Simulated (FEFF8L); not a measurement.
# EXAFS of Ce₂In₈Rh at the Rh K edge

Ce₂In₈Rh, tetragonal, space group P4/mmm (No. 123); a = 4.667 Å and c = 12.247 Å. The EXAFS of the Rh atoms was computed with FEFF from the structure: scattering paths within 5.7 Å, amplitude factor 0.9. Left: the oscillations, weighted by k². Right: the size of their Fourier transform over k from 3 to 14.5 1/Å. Ticks at the foot mark the neighbours' distances.

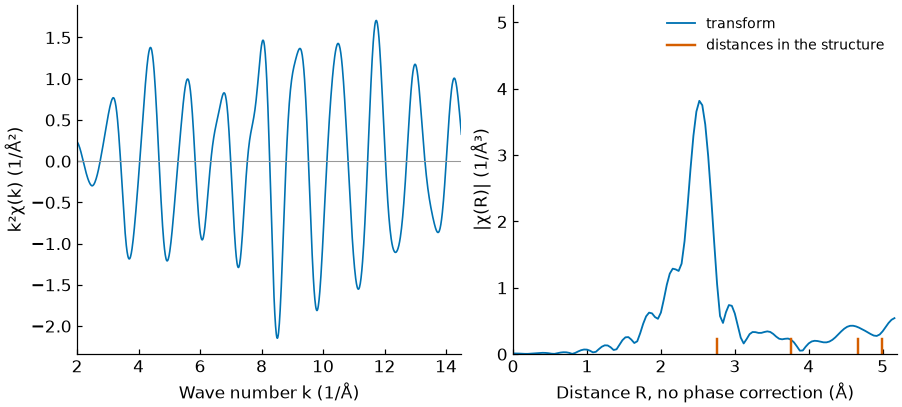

The nearest neighbours are eight In at 2.75 Å, two Ce at 3.76 Å, four Rh at 4.67 Å and eight In at 4.99 Å. The transform's peaks needn't stand at these distances: no phase correction is made, shells interfere, scattering over several neighbours adds peaks of its own, and a heavy neighbour alone can give two peaks. The damping is that of 77 K in a Debye model with an assumed Debye temperature of 180 K. As all pairs share one Debye temperature, stiff bonds come out too soft and soft ones too stiff.

Wall times in the study that this comes from, which may hold more runs than are used here (FEFF8L, Ce2In8Rh, core hole full), all on 1 thread of Arm Neoverse N1, shared host:

| run | wall time |
| --- | --- |
| EXAFS paths | 11 s |
| EXAFS from stored paths | 0.07 s |

Each time is that of one step. Some steps read the files of earlier runs, which need not all be listed here.
